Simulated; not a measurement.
## Cost against accuracy in the optics of SiC (Moissanite 3C)

How far do the settings move the optical read-outs of SiC (Moissanite 3C)?

Program: an electronic-structure code. Level of theory: DFT, PBE, plane-wave PAW, default files, scalar-relativistic, independent-particle optical response without local fields. Results are calculated unless marked as measured.

**Measured values to reproduce.**

“Infrared properties of SiC particles” (1999, arxiv:astro-ph/9903031) quotes from earlier work for SiC, 3C (beta, cubic zinc blende) (literature average; scatter up to 0.2): ε∞ (high-frequency dielectric constant) 6.49 [average of published experimental values; polytype label garbled in the row, 3C inferred …].

This is a report of a sequence of runs, with most program output left out.

## (1) The structure

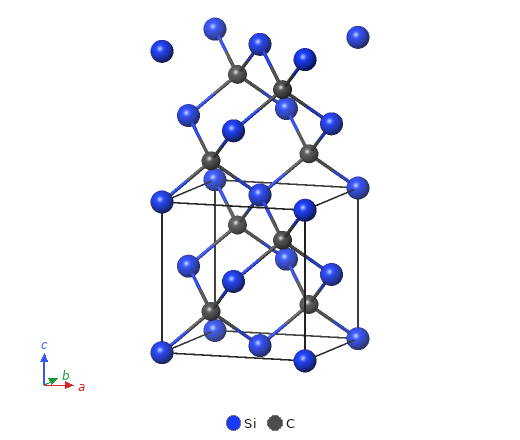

Start, viewed slightly off an axis; silicon blue, carbon dark grey. 1×1×2 cells are drawn. This picture shows the conventional cell, with its axes. Bonds to atoms that aren't drawn are left out. Some periodic images of atoms are drawn too.

## (2) Spectrum

With the density converged, the vertical transitions are summed over the zone.

input.yaml

```yaml
crystal:
  lattice:
    - [0.0, 2.179, 2.179]
    - [2.179, 0.0, 2.179]
    - [2.179, 2.179, 0.0]
  atoms:
    - { symbol: Si, position: [0.0, 0.0, 0.0] }
    - { symbol: C, position: [0.75, 0.75, 0.75] }
kpoints:
  mp_grid: { grid: [9, 9, 9] }
scf:
  occupations: { method: fixed }
hamiltonian:
  xc: pbe
  pseudopotentials: { kind: paw }
output:
  optics:
    e_range: [0, 14]
    de: 0.05
    sigma: 0.1
    nscf_kmesh: { grid: [10, 10, 10] }
    bands: { spectra_wanted_up_to: 14 }
```

Run with:

```
$ dft run input.yaml --threads 4 --pin off --max-ram 8192MiB --backend cpu --events-out ev --progress --plain --runs-dir out
```

Elapsed: 2.7 s, on 4 threads of Intel Xeon at 2.70GHz, shared host; peak memory 0.45 GiB; 8.2 s of CPU time.

Numbers from this step:

```
electronic dielectric constant ε∞, mean over x, y and z (by symmetry where fewer were run) : 7.195
absorption onset, first axis (α over 10⁴ cm⁻¹, or the direct gap if that lies higher)      : 4.545 eV
main peak of Im epsilon, first axis                                                        : 6.871 eV
least direct gap on the mesh                                                               : 4.545 eV
bands summed                                                                               : 13
spectra valid up to                                                                        : 16.95 eV
program's estimate of the k-sum error in Im epsilon                                        : 0.13 %
electrons in the f-sum                                                                     : 6.564
```

The Im ε, any direction has structure finer than the step of the table below, so its rows give means over 0.5 eV, whole bins alone (the curve runs from 0 to 14 eV). Peaks (eV: height): 6.85: 27.4, 8.15: 16.9.

Table of Im ε, any direction by photon energy; means over each step:

```tsv
photon energy (eV)	Im ε, any direction
4.0	0
4.5	0.565
5.0	3.15
5.5	6.17
6.0	10.6
6.5	19.2
7.0	23.1
7.5	9.61
8.0	12.7
8.5	14.3
9.0	9.91
9.5	7.69
10.0	5.88
10.5	4.47
11.0	3.58
11.5	2.84
12.0	2.79
12.5	2.28
13.0	1.93
13.5	1.57
```

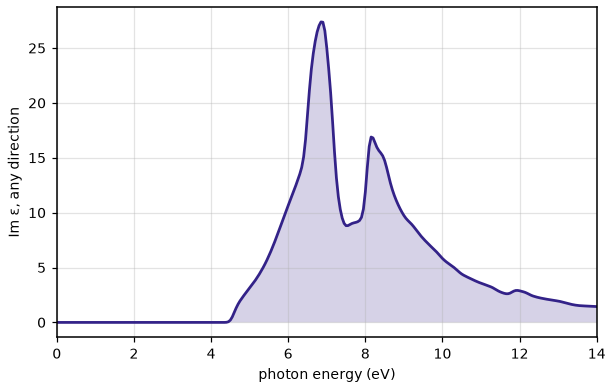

Im ε, any direction, plotted against photon energy.

## (3) Scissors of 0.4 eV

A scissors shift moves all empty bands up rigidly, as a cheap stand-in for the quasiparticle correction.

input.yaml, as its differences from that of step 2:

```diff
@@ -20,2 +20,3 @@
     sigma: 0.1
+    scissors: 0.4
     nscf_kmesh: { grid: [10, 10, 10] }
```

Run time: 3.1 s. Hardware: 4 threads; peak memory 0.44 GiB.

Read-outs, printed or worked out from the files:

* electronic dielectric constant ε∞, mean over x, y and z (by symmetry where fewer were run): 6.882
* absorption onset, first axis (α over 10⁴ cm⁻¹, or the direct gap if that lies higher): 4.945 eV
* main peak of Im epsilon, first axis: 7.271 eV
* least direct gap on the mesh: 4.945 eV
* spectra valid up to: 17.35 eV

The Im ε has structure finer than the step of the table below, so its rows give means over 1 eV, whole bins alone (the curve runs from 0 to 14 eV). Peaks (eV: height): base run 6.8: 27.4, 8.2: 16.9; scissors of 0.4 eV 7.2: 27.4, 8.6: 16.9.

The runs together. Im ε against photon energy; means over each step:

```tsv
photon energy (eV)	base run	scissors of 0.4 eV
3	0	0
4	0.00899	0
5	3.15	1.26
6	10.9	7.16
7	20.0	20.5
8	12.5	11.2
9	10.3	13.3
10	5.93	7.34
11	3.59	4.32
12	2.66	2.92
13	1.91	2.24
```

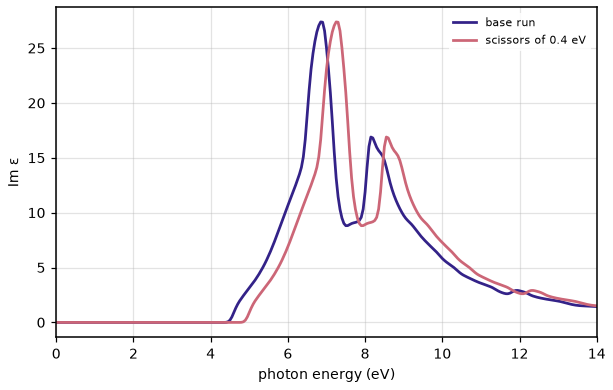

Im ε, plotted against photon energy.

ε∞ goes from 7.19 to 6.88, the least direct gap goes from 4.55 to 4.95 eV, the onset goes from 4.55 to 4.95 eV and the main peak goes from 6.87 to 7.27 eV, at about the same cost.

## (4) Scissors of 0.8 eV

input.yaml, as its differences from that of step 3:

```diff
@@ -20,3 +20,3 @@
     sigma: 0.1
-    scissors: 0.4
+    scissors: 0.8
     nscf_kmesh: { grid: [10, 10, 10] }
```

Wall time 3.2 s (4 threads); peak memory 0.45 GiB.

Numbers from this step:

| Property | Result |
| --- | --- |
| electronic dielectric constant ε∞, mean over x, y and z (by symmetry where fewer were run) | 6.600 |
| absorption onset, first axis (α over 10⁴ cm⁻¹, or the direct gap if that lies higher) | 5.345 eV |
| main peak of Im epsilon, first axis | 7.671 eV |
| least direct gap on the mesh | 5.345 eV |
| spectra valid up to | 17.75 eV |

The Im ε has structure finer than the step of the table below, so its rows give means over 0.5 eV, whole bins alone (the curve runs from 0 to 14 eV). Peaks (eV: height): base run 6.85: 27.4, 8.15: 16.9; scissors of 0.8 eV 7.65: 27.4, 8.95: 16.9.

The runs together. The Im ε by photon energy; means over each step:

```tsv
photon energy (eV)	base run	scissors of 0.8 eV
4.0	0	0
4.5	0.565	0
5.0	3.15	0.00442
5.5	6.17	1.54
6.0	10.6	4.18
6.5	19.2	7.85
7.0	23.1	12.7
7.5	9.61	24.3
8.0	12.7	16.5
8.5	14.3	9.15
9.0	9.91	15.2
9.5	7.69	12.4
10.0	5.88	8.92
10.5	4.47	6.93
11.0	3.58	5.26
11.5	2.84	4.05
12.0	2.79	3.29
12.5	2.28	2.74
13.0	1.93	2.63
13.5	1.57	2.12
```

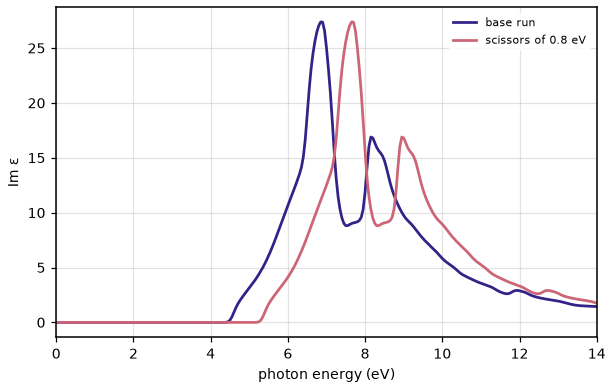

Im ε, plotted against photon energy.

ε∞ goes from 7.19 to 6.60, the least direct gap goes from 4.55 to 5.35 eV, the onset goes from 4.55 to 5.35 eV and the main peak goes from 6.87 to 7.67 eV, at about the same cost.

## (5) Scissors of 1.2 eV

input.yaml, as its differences from that of step 4:

```diff
@@ -20,3 +20,3 @@
     sigma: 0.1
-    scissors: 0.8
+    scissors: 1.2
     nscf_kmesh: { grid: [10, 10, 10] }
```

It took 3.2 s on 4 threads; peak memory 0.44 GiB; 10 s of CPU time.

Numbers from this step:

* electronic dielectric constant ε∞, mean over x, y and z (by symmetry where fewer were run): 6.345
* absorption onset, first axis (α over 10⁴ cm⁻¹, or the direct gap if that lies higher): 5.745 eV
* main peak of Im epsilon, first axis: 8.071 eV
* least direct gap on the mesh: 5.745 eV
* spectra valid up to: 18.15 eV

The Im ε has structure finer than the step of the table below, so its rows give means over 1 eV, whole bins alone (the curve runs from 0 to 14 eV). Peaks (eV: height): base run 6.8: 27.4, 8.2: 16.9; scissors of 1.2 eV 8.1: 27.4, 9.3: 16.9.

The runs together. Im ε against photon energy; means over each step:

```tsv
photon energy (eV)	base run	scissors of 1.2 eV
3	0	0
4	0.00899	0
5	3.15	0
6	10.9	2.09
7	20.0	8.84
8	12.5	21.1
9	10.3	11.3
10	5.93	11.7
11	3.59	6.61
12	2.66	3.93
13	1.91	2.78
```

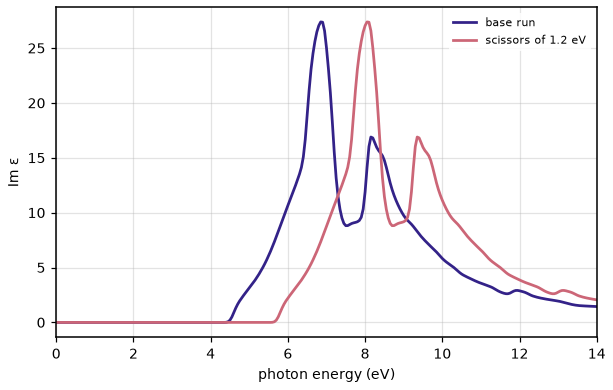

Im ε, plotted against photon energy.

ε∞ goes from 7.19 to 6.35, the least direct gap goes from 4.55 to 5.75 eV, the onset goes from 4.55 to 5.75 eV and the main peak goes from 6.87 to 8.07 eV, at about the same cost.

## (6) Scissors of 1.6 eV

The gap is opened by hand; the transitions move up and the static response falls.

input.yaml, as its differences from that of step 5:

```diff
@@ -20,3 +20,3 @@
     sigma: 0.1
-    scissors: 1.2
+    scissors: 1.6
     nscf_kmesh: { grid: [10, 10, 10] }
```

Wall time 3.1 s (4 threads); peak memory 0.44 GiB.

Read-outs, printed or worked out from the files:

| Item | Value |
| --- | --- |
| electronic dielectric constant ε∞, mean over x, y and z (by symmetry where fewer were run) | 6.114 |
| absorption onset, first axis (α over 10⁴ cm⁻¹, or the direct gap if that lies higher) | 6.145 eV |
| main peak of Im epsilon, first axis | 8.472 eV |
| least direct gap on the mesh | 6.145 eV |
| bands summed | 12 |
| spectra valid up to | 18.55 eV |
| electrons in the f-sum | 6.468 |

The Im ε has structure finer than the step of the table below, so its rows give means over 1 eV, whole bins alone (the curve runs from 0 to 14 eV). Peaks (eV: height): base run 6.8: 27.4, 8.2: 16.9; scissors of 1.6 eV 8.4: 27.4, 9.8: 16.9.

The runs together. The Im ε by photon energy; means over each step:

```tsv
photon energy (eV)	base run	scissors of 1.6 eV
3	0	0
4	0.00899	0
5	3.15	0
6	10.9	0.632
7	20.0	5.66
8	12.5	17.7
9	10.3	13.7
10	5.93	13.8
11	3.59	8.13
12	2.66	4.78
13	1.91	3.06
```

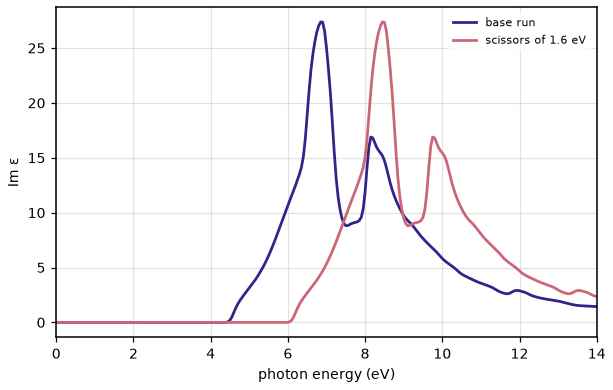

Im ε against photon energy.

ε∞ goes from 7.19 to 6.11, the least direct gap goes from 4.55 to 6.15 eV, the onset goes from 4.55 to 6.15 eV and the main peak goes from 6.87 to 8.47 eV, at about the same cost.

## (7) Scissors of 2 eV

input.yaml, as its differences from that of step 6:

```diff
@@ -20,3 +20,3 @@
     sigma: 0.1
-    scissors: 1.6
+    scissors: 2.0
     nscf_kmesh: { grid: [10, 10, 10] }
```

Wall time 2.9 s (4 threads); peak memory 0.44 GiB.

Read-outs, printed or worked out from the files:

```
electronic dielectric constant ε∞, mean over x, y and z (by symmetry where fewer were run) : 5.902
absorption onset, first axis (α over 10⁴ cm⁻¹, or the direct gap if that lies higher)      : 6.545 eV
main peak of Im epsilon, first axis                                                        : 8.872 eV
least direct gap on the mesh                                                               : 6.545 eV
spectra valid up to                                                                        : 18.95 eV
```

The Im ε has structure finer than the step of the table below, so its rows give means over 1 eV, whole bins alone (the curve runs from 0 to 14 eV). Peaks (eV: height): base run 6.8: 27.4, 8.2: 16.9; scissors of 2 eV 8.8: 27.4, 10.2: 16.9.

The runs together. Im ε against photon energy; means over each step:

```tsv
photon energy (eV)	base run	scissors of 2 eV
3	0	0
4	0.00899	0
5	3.15	0
6	10.9	0.00898
7	20.0	3.15
8	12.5	10.9
9	10.3	20.0
10	5.93	12.5
11	3.59	10.3
12	2.66	5.93
13	1.91	3.59
```

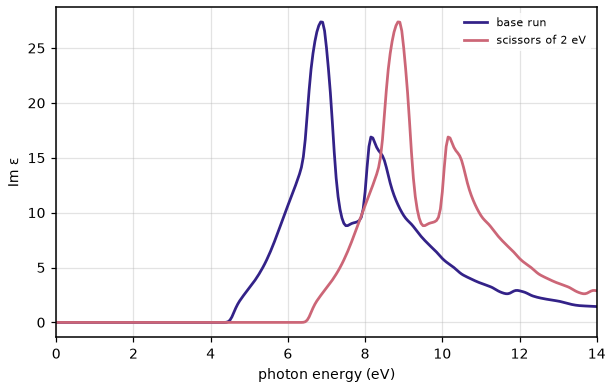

Im ε, plotted against photon energy.

ε∞ goes from 7.19 to 5.90, the least direct gap goes from 4.55 to 6.55 eV, the onset goes from 4.55 to 6.55 eV and the main peak goes from 6.87 to 8.87 eV, at about the same cost.

## (8) Cost and result

Times are for 4 threads of Intel Xeon at 2.70GHz, shared host. The runs compared:

```tsv
no.	run	electronic dielectric constant ε∞, mean over x, y and z (by symmetry where fewer were run)	absorption onset, first axis (α over 10⁴ cm⁻¹, or the direct gap if that lies higher) (eV)	main peak of Im epsilon, first axis (eV)	time	memory (GiB)
1	spectrum	7.195	4.545	6.871	2.7 s	0.45
2	scissors of 0.4 eV	6.882	4.945	7.271	3.1 s	0.44
3	scissors of 0.8 eV	6.600	5.345	7.671	3.2 s	0.45
4	scissors of 1.2 eV	6.345	5.745	8.071	3.2 s	0.44
5	scissors of 1.6 eV	6.114	6.145	8.472	3.1 s	0.44
6	scissors of 2 eV	5.902	6.545	8.872	2.9 s	0.44
```

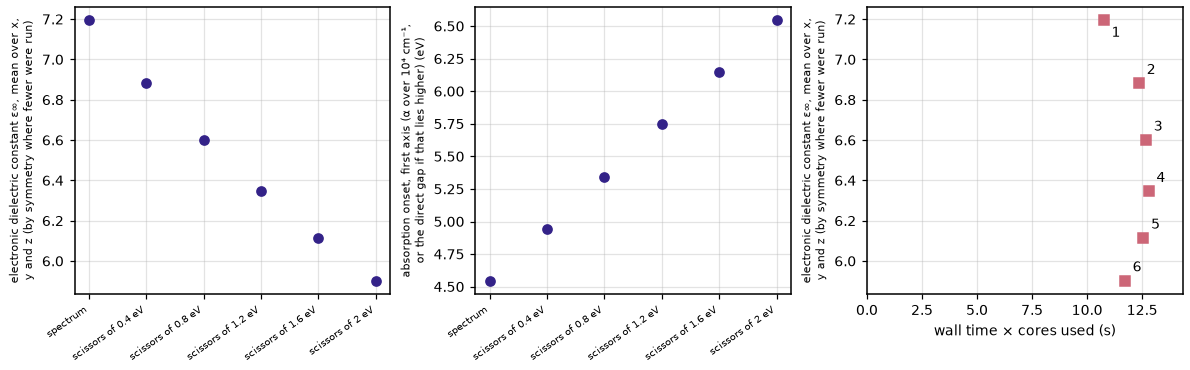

The series as plots; the last panel sets the first result against cost, with the runs numbered as in the table.

## (9) Outcome

```json
{
 "electronic dielectric constant ε∞, mean over x, y and z (by symmetry where fewer were run) (independent particles)": "7.19",
 "absorption onset, first axis (α over 10⁴ cm⁻¹, or the direct gap if that lies higher)": "4.55 eV",
 "main peak of Im epsilon, first axis": "6.87 eV"
}
```

What this shows: ε∞ moves most in “scissors of 2 eV” (-18 %), “scissors of 1.6 eV” (-15 %) and “scissors of 1.2 eV” (-12 %). Lines 0.1 eV wide carry a tail of absorption under the direct gap, past the threshold already at 4.48 eV. Across the runs of step 8 the electronic dielectric constant ε∞, mean over x, y and z (by symmetry where fewer were run) runs from 5.90 (scissors of 2 eV) to 7.19 (spectrum). Excitons and phonon-assisted transitions are missing, and so are local fields; PBE gaps are as a rule too small, which pulls the onset down and ε∞ up. In the base run ε includes the program's bounded estimate of what the bands above those summed add.

Computed beside measured:

| quantity | measured | PBE, no local fields |
| --- | --- | --- |
| ε∞ (mean of the tensor) | 6.49 | 7.19 (+10.9 %) |

Measured values from arxiv:astro-ph/9903031 (1999).

How well it matches: The ε∞ is off by +10.9 %: fair agreement. The grades are ours: good and fair within 7 and 18 % for the ε∞. No cell relaxation is part of this session.

[Logs are printed without paths, hosts, clocks, repeated set-up lines and the standing remarks that a program may print on its own settings, such as how far it seeks lower states.]

[Hosts, paths, dates, database ids (printed as entryN), source tags and the programs' standing remarks are cut or masked in the printed files.]
